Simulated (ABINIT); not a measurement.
## CaSe: dielectric calculation (part 1 of 3)

CaSe (2 atoms in the cell), computed with Kohn-Sham DFT of a periodic cell, PBE, PseudoDojo NC SR PBE v0.4.1 standard, no spin polarisation (ABINIT 10.8.3).

The structure derives from an entry of the Crystallography Open Database.

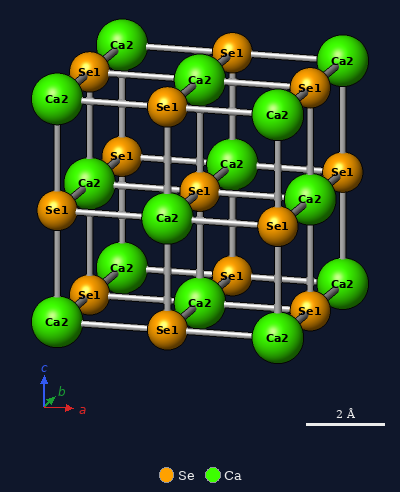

Figure 1. The structure (ball-and-stick view of the cell 4 times as large as that of the calculation, set on its symmetry axes, seen slightly off an axis; atoms are numbered from 1 in the order of the input). An atom can appear more than once, as a periodic image. Near neighbours in the periodic cell (some may lie outside the picture): Se has 6 Ca at 2.96 Å; Ca has 6 Se at 2.96 Å.

The input:
```
# Datasets
ndtset 3

# Pseudopotentials
pp_dirpath "./"
pseudos "Se.upf, Ca.upf"

# Structure
acell 3*1.0 Angstrom
rprim
     0.0000000000     2.9560000000     2.9560000000
     2.9560000000     0.0000000000     2.9560000000
     2.9560000000     2.9560000000     0.0000000000
ntypat 2
znucl 34 20
natom 2
typat 1 2
xred
            1/2            1/2            1/2
            0.0            0.0            0.0

# Plane-wave basis
ecut 40.0

# k points
ngkpt 4 4 4
nshiftk 4
shiftk
     0.5000000000     0.5000000000     0.5000000000
     0.5000000000     0.0000000000     0.0000000000
     0.0000000000     0.5000000000     0.0000000000
     0.0000000000     0.0000000000     0.5000000000

# Exchange and correlation
ixc 11

# Bands and occupations
nband 13
occopt 1

# SCF cycle
nstep 80
diemac 6.0

# Output
prteig 0
prtebands 0
prtwf 0
prtden 0
prtpot 0

# Dataset 1: ground state
kptopt1 1
tolvrs1 1.0e-15
prtwf1 1

# Dataset 2: derivatives of the wave functions by k
iscf2 -3
rfelfd2 2
rfdir2 1 1 1
getwfk2 1
kptopt2 2
nqpt2 1
qpt2 0.0 0.0 0.0
tolwfr2 1.0e-18
prtwf2 1

# Dataset 3: response at q = 0 to electric field
rfelfd3 3
rfdir3 1 1 1
getwfk3 1
getddk3 2
kptopt3 2
nqpt3 1
qpt3 0.0 0.0 0.0
tolvrs3 1.0e-10
```

File mrgddb.in:
```
merged_DDB
CaSe
2
runo_DS1_DDB
runo_DS3_DDB
```

File anaddb.abi:
```
ddb_filepath "merged_DDB"
output_file "anaddb.abo"
outdata_prefix "ana"
asr 1
chneut 1
dipdip 1
dieflag 2
enunit 0
```

Run on 4 threads of Arm Neoverse V2, 24 GiB of memory available, shared host.

Run as:
```bash
mpirun --bind-to none -np 4 abinit run.abi > log 2>&1
mrgddb < mrgddb.in > mrgddb.log 2>&1
anaddb anaddb.abi > anaddb.log 2>&1
```

The program's output:
```
.Version 10.8.3 of ABINIT
 DATASET    1 : space group Fm -3 m (#225); Bravais cF (face-center cubic)
================================================================================
 Values of the parameters that define the memory need for DATASET  1.
     intxc =       0    ionmov =       0      iscf =       7    lmnmax =       6
     lnmax =       6     mgfft =      48  mpssoang =       3    mqgrid =    3001
     natom =       2  nloc_mem =       1    nspden =       1   nspinor =       1
    nsppol =       1      nsym =      48    n1xccc =    2501    ntypat =       2
    occopt =       1   xclevel =       2
       mpw =        4223          nfft =      110592          nkpt =          10
================================================================================
================================================================================

 DATASET    2 : space group Fm -3 m (#225); Bravais cF (face-center cubic)
================================================================================
 Values of the parameters that define the memory need for DATASET  2 (RF).
     intxc =       0      iscf =      -3    lmnmax =       6     lnmax =       6
     mgfft =      48  mpssoang =       3    mqgrid =    3001     natom =       2
  nloc_mem =       1    nspden =       1   nspinor =       1    nsppol =       1
      nsym =      48    n1xccc =    2501    ntypat =       2    occopt =       1
   xclevel =       2
      nfft =      110592          nkpt =         128
================================================================================
================================================================================

 DATASET    3 : space group Fm -3 m (#225); Bravais cF (face-center cubic)
================================================================================
 Values of the parameters that define the memory need for DATASET  3 (RF).
     intxc =       0      iscf =       7    lmnmax =       6     lnmax =       6
     mgfft =      48  mpssoang =       3    mqgrid =    3001     natom =       2
  nloc_mem =       1    nspden =       1   nspinor =       1    nsppol =       1
      nsym =      48    n1xccc =    2501    ntypat =       2    occopt =       1
   xclevel =       2
      nfft =      110592          nkpt =         128
================================================================================
================================================================================

--------------------------------------------------------------------------------
------------- Echo of variables that govern the present computation ------------
--------------------------------------------------------------------------------
 -outvars: echo values of preprocessed input variables --------
            acell      1.8897261259E+00  1.8897261259E+00  1.8897261259E+00 Bohr
              amu      7.89600000E+01  4.00780000E+01
           diemac      6.00000000E+00
             ecut      4.00000000E+01 Hartree
           getddk1          0
           getddk2          0
           getddk3          2
           getwfk1          0
           getwfk2          1
           getwfk3          1
             iscf1          7
             iscf2         -3
             iscf3          7
              ixc          11
           jdtset        1    2    3
                       outvar_i_n : Printing only first  50 k-points.
           kptopt1          1
           kptopt2          2
           kptopt3          2
         kptrlatt        4   -4    4     -4    4    4     -4   -4    4
          kptrlen      4.46882434E+01
            natom           2
            nband1         13
            nband2         13
            nband3         13
           ndtset           3
            ngfft          48      48      48
             nkpt1         10
             nkpt2        128
             nkpt3        128
             nqpt1          0
             nqpt2          1
             nqpt3          1
            nstep          80
             nsym          48
           ntypat           2
        optdriver1          0
        optdriver2          1
        optdriver3          1
           prtden           0
        prtebands           0
           prteig           0
            prtwf1          1
            prtwf2          1
            prtwf3          0
           rfelfd1          0
           rfelfd2          2
           rfelfd3          3
            rprim      0.0000000000E+00  2.9560000000E+00  2.9560000000E+00
                       2.9560000000E+00  0.0000000000E+00  2.9560000000E+00
                       2.9560000000E+00  2.9560000000E+00  0.0000000000E+00
           shiftk      5.00000000E-01  5.00000000E-01  5.00000000E-01
          spgroup         225
           tolvrs1     1.00000000E-15
           tolvrs2     0.00000000E+00
           tolvrs3     1.00000000E-10
           tolwfr1     0.00000000E+00
           tolwfr2     1.00000000E-18
           tolwfr3     0.00000000E+00
            typat      1  2
                       outvars : Printing only first  50 k-points.
           xangst      2.9560000000E+00  2.9560000000E+00  2.9560000000E+00
                       0.0000000000E+00  0.0000000000E+00  0.0000000000E+00
            xcart      5.5860304282E+00  5.5860304282E+00  5.5860304282E+00
                       0.0000000000E+00  0.0000000000E+00  0.0000000000E+00
             xred      5.0000000000E-01  5.0000000000E-01  5.0000000000E-01
                       0.0000000000E+00  0.0000000000E+00  0.0000000000E+00
            znucl       34.00000   20.00000

================================================================================

 chkinp: Checking input parameters for consistency, jdtset=   1.

 chkinp: Checking input parameters for consistency, jdtset=   2.

 chkinp: Checking input parameters for consistency, jdtset=   3.

================================================================================
== DATASET  1 ==================================================================

--- !DatasetInfo
iteration_state: {dtset: 1, }
dimensions: {natom: 2, nkpt: 10, mband: 13, nsppol: 1, nspinor: 1, nspden: 1, mpw: 4223, }
cutoff_energies: {ecut:  40.0, pawecutdg:  -1.0, }
electrons: {nelect:   2.60000000E+01, charge:   0.00000000E+00, occopt:   1.00000000E+00, tsmear:   1.00000000E-02, }
meta: {optdriver: 0, ionmov: 0, optcell: 0, iscf: 7, paral_kgb: 0, }
...

 Exchange-correlation functional for the present dataset will be:
  GGA: Perdew-Burke-Ernzerhof functional - ixc=11
  J.P.Perdew, K.Burke, M.Ernzerhof, PRL 77, 3865 (1996)

 Real(R)+Recip(G) space primitive vectors, cartesian coordinates (Bohr,Bohr^-1):
 R(1)=  0.0000000  5.5860304  5.5860304  G(1)= -0.0895090  0.0895090  0.0895090
 R(2)=  5.5860304  0.0000000  5.5860304  G(2)=  0.0895090 -0.0895090  0.0895090
 R(3)=  5.5860304  5.5860304  0.0000000  G(3)=  0.0895090  0.0895090 -0.0895090
 Unit cell volume ucvol=  3.4861004E+02 bohr^3
 Angles (23,13,12)=  6.00000000E+01  6.00000000E+01  6.00000000E+01 degrees

 getcut: wavevector=  0.0000  0.0000  0.0000  ngfft=  48  48  48
         ecut(hartree)=     40.000   => boxcut(ratio)=   2.13416

--- Pseudopotential description ------------------------------------------------
- pspini: atom type   1  psp file is ./Se.upf
  34.00000  16.00000  171031                  znucl, zion, pspdat
12 -101130 2 -1 1214                          pspcod,pspxc,lmax,lloc,mmax
     nproj     2     2     2

- pspini: atom type   2  psp file is ./Ca.upf
  20.00000  10.00000  171031                  znucl, zion, pspdat
12 -101130 2 -1 1766                          pspcod,pspxc,lmax,lloc,mmax
     nproj     2     2     2

   1.08856899E+03                                ecore*ucvol(ha*bohr**3)
--------------------------------------------------------------------------------

================================================================================

--- !BeginCycle
iteration_state: {dtset: 1, }
solver: {iscf: 7, nstep: 80, nline: 4, wfoptalg: 0, }
tolerances: {tolvrs: 1.00E-15, }
...

     iter   Etot(hartree)      deltaE(h)  residm     vres2
 ETOT  1  -157.45921328059    -1.575E+02 2.341E+00 6.519E+02
 ETOT  2  -159.91458791282    -2.455E+00 2.717E-02 1.960E+03
 ETOT  3  -160.05347780894    -1.389E-01 3.932E-03 4.655E+02
 ETOT  4  -160.08516606797    -3.169E-02 6.188E-04 1.315E+02
 ETOT  5  -160.09692314568    -1.176E-02 2.054E-04 6.715E+00
 ETOT  6  -160.09751842435    -5.953E-04 6.958E-05 1.366E+00
 ETOT  7  -160.09760934702    -9.092E-05 6.427E-07 4.865E-01
 ETOT  8  -160.09764596589    -3.662E-05 8.833E-07 7.350E-02
 ETOT  9  -160.09765274048    -6.775E-06 2.772E-07 2.505E-03
 ETOT 10  -160.09765303682    -2.963E-07 3.991E-09 3.190E-05
 ETOT 11  -160.09765304012    -3.300E-09 7.325E-10 4.293E-06
 ETOT 12  -160.09765304045    -3.317E-10 2.990E-11 1.676E-08
 ETOT 13  -160.09765304046    -6.878E-12 2.772E-12 2.136E-09
 ETOT 14  -160.09765304046    -3.411E-13 2.025E-13 7.258E-11
 ETOT 15  -160.09765304047    -1.583E-11 1.760E-14 1.006E-11
 ETOT 16  -160.09765304046     8.271E-12 3.471E-15 2.102E-12
 ETOT 17  -160.09765304046     1.990E-12 1.131E-16 2.430E-14
 ETOT 18  -160.09765304046    -3.581E-12 3.669E-17 3.991E-15
 ETOT 19  -160.09765304046     8.100E-12 1.042E-18 8.898E-17

 At SCF step   19       vres2   =  8.90E-17 < tolvrs=  1.00E-15 =>converged.

 Cartesian components of stress tensor (hartree/bohr^3)
  sigma(1 1)= -3.46345422E-05  sigma(3 2)=  0.00000000E+00
  sigma(2 2)= -3.46345422E-05  sigma(3 1)=  0.00000000E+00
  sigma(3 3)= -3.46345422E-05  sigma(2 1)=  0.00000000E+00

--- !ResultsGS
iteration_state: {dtset: 1, }
comment   : Summary of ground state results
lattice_vectors:
- [  0.0000000,   5.5860304,   5.5860304, ]
- [  5.5860304,   0.0000000,   5.5860304, ]
- [  5.5860304,   5.5860304,   0.0000000, ]
lattice_lengths: [   7.89984,    7.89984,    7.89984, ]
lattice_angles: [ 60.000,  60.000,  60.000, ] # degrees, (23, 13, 12)
lattice_volume:   3.4861004E+02
convergence: {deltae:  8.100E-12, res2:  8.898E-17, residm:  1.042E-18, diffor: null, }
etotal    :  -1.60097653E+02
entropy   :   0.00000000E+00
fermie    :   1.43558229E-01
cartesian_stress_tensor: # hartree/bohr^3
- [ -3.46345422E-05,   0.00000000E+00,   0.00000000E+00, ]
- [  0.00000000E+00,  -3.46345422E-05,   0.00000000E+00, ]
- [  0.00000000E+00,   0.00000000E+00,  -3.46345422E-05, ]
pressure_GPa:   1.0190E+00
xred      :
- [  5.0000E-01,   5.0000E-01,   5.0000E-01, Se]
- [  0.0000E+00,   0.0000E+00,   0.0000E+00, Ca]
cartesian_forces: # hartree/bohr
- [ -0.00000000E+00,  -0.00000000E+00,  -0.00000000E+00, ]
- [ -0.00000000E+00,  -0.00000000E+00,  -0.00000000E+00, ]
force_length_stats: {min:   0.00000000E+00, max:   0.00000000E+00, mean:   0.00000000E+00, }
...

 Integrated electronic density in atomic spheres:
 ------------------------------------------------
 Atom  Sphere_radius  Integrated_density
    1        2.00000         13.29845019
    2        2.00000          7.59190259
================================================================================

 ----iterations are completed or convergence reached----

 Mean square residual over all n,k,spin=   29.737E-21; max=  10.422E-19
 reduced coordinates (array xred) for    2 atoms
       0.500000000000      0.500000000000      0.500000000000
       0.000000000000      0.000000000000      0.000000000000
 rms dE/dt=  0.0000E+00; max dE/dt=  0.0000E+00; dE/dt below (all hartree)
    1       0.000000000000      0.000000000000      0.000000000000
    2       0.000000000000      0.000000000000      0.000000000000

 cartesian coordinates (angstrom) at end:
    1      2.95600000000000     2.95600000000000     2.95600000000000
    2      0.00000000000000     0.00000000000000     0.00000000000000

 cartesian forces (hartree/bohr) at end:
    1     -0.00000000000000    -0.00000000000000    -0.00000000000000
    2     -0.00000000000000    -0.00000000000000    -0.00000000000000
 frms,max,avg= 0.0000000E+00 0.0000000E+00   0.000E+00  0.000E+00  0.000E+00 h/b

 cartesian forces (eV/Angstrom) at end:
    1     -0.00000000000000    -0.00000000000000    -0.00000000000000
    2     -0.00000000000000    -0.00000000000000    -0.00000000000000
 frms,max,avg= 0.0000000E+00 0.0000000E+00   0.000E+00  0.000E+00  0.000E+00 e/A
 length scales=  1.889726125908  1.889726125908  1.889726125908 bohr
              =  1.000000000000  1.000000000000  1.000000000000 angstroms
 Fermi (or HOMO) energy (hartree) =   0.14356   Average Vxc (hartree)=  -0.35043
 Eigenvalues (hartree) for nkpt=  10  k points:
 kpt#   1, nband= 13, wtk=  0.09375, kpt= -0.1250 -0.2500  0.0000 (reduced coord)
  -1.53578   -1.53578   -1.53549   -1.53549   -1.53549   -1.30925   -0.61223   -0.61092
  -0.61083   -0.27079    0.08558    0.12825    0.13211
 prteigrs : prtvol=0 or 1, do not print more k-points.

--- !EnergyTerms
iteration_state     : {dtset: 1, }
comment             : Components of total free energy in Hartree
kinetic             :  9.16831370650035E+01
hartree             :  4.53768834755781E+01
xc                  : -3.16215864421882E+01
Ewald energy        : -8.86553272043264E+01
psp_core            :  3.12259795389196E+00
local_psp           : -1.30257936401968E+02
non_local_psp       : -4.97454214864474E+01
total_energy        : -1.60097653040457E+02
total_energy_eV     : -4.35647907395892E+03
band_energy         : -2.16085019685345E+01
...

 Cartesian components of stress tensor (hartree/bohr^3)
  sigma(1 1)= -3.46345422E-05  sigma(3 2)=  0.00000000E+00
  sigma(2 2)= -3.46345422E-05  sigma(3 1)=  0.00000000E+00
  sigma(3 3)= -3.46345422E-05  sigma(2 1)=  0.00000000E+00

-Cartesian components of stress tensor (GPa)         [Pressure=  1.0190E+00 GPa]
- sigma(1 1)= -1.01898341E+00  sigma(3 2)=  0.00000000E+00
- sigma(2 2)= -1.01898341E+00  sigma(3 1)=  0.00000000E+00
- sigma(3 3)= -1.01898341E+00  sigma(2 1)=  0.00000000E+00

================================================================================
== DATASET  2 ==================================================================

--- !DatasetInfo
iteration_state: {dtset: 2, }
dimensions: {natom: 2, nkpt: 128, mband: 13, nsppol: 1, nspinor: 1, nspden: 1, mpw: 4223, }
cutoff_energies: {ecut:  40.0, pawecutdg:  -1.0, }
electrons: {nelect:   2.60000000E+01, charge:   0.00000000E+00, occopt:   1.00000000E+00, tsmear:   1.00000000E-02, }
meta: {optdriver: 1, rfelfd: 2, }
...

 mkfilename : getwfk/=0, take file _WFK from output of DATASET   1.

 Exchange-correlation functional for the present dataset will be:
  GGA: Perdew-Burke-Ernzerhof functional - ixc=11
  J.P.Perdew, K.Burke, M.Ernzerhof, PRL 77, 3865 (1996)

 Real(R)+Recip(G) space primitive vectors, cartesian coordinates (Bohr,Bohr^-1):
 R(1)=  0.0000000  5.5860304  5.5860304  G(1)= -0.0895090  0.0895090  0.0895090
 R(2)=  5.5860304  0.0000000  5.5860304  G(2)=  0.0895090 -0.0895090  0.0895090
 R(3)=  5.5860304  5.5860304  0.0000000  G(3)=  0.0895090  0.0895090 -0.0895090
 Unit cell volume ucvol=  3.4861004E+02 bohr^3
 Angles (23,13,12)=  6.00000000E+01  6.00000000E+01  6.00000000E+01 degrees
 setup1 : take into account q-point for computing boxcut.

 getcut: wavevector=  0.0000  0.0000  0.0000  ngfft=  48  48  48
         ecut(hartree)=     40.000   => boxcut(ratio)=   2.13416
--------------------------------------------------------------------------------

 ==>  initialize data related to q vector <==

 The list of irreducible perturbations for this q vector is:
    1)    idir= 1    ipert=   3
    2)    idir= 2    ipert=   3
    3)    idir= 3    ipert=   3
```

Cost: the ABINIT run behind this (2 atoms in its input) took 6.1 min of wall time on 4 MPI ranks of Arm Neoverse V2. The machine was shared, so the time is rough.
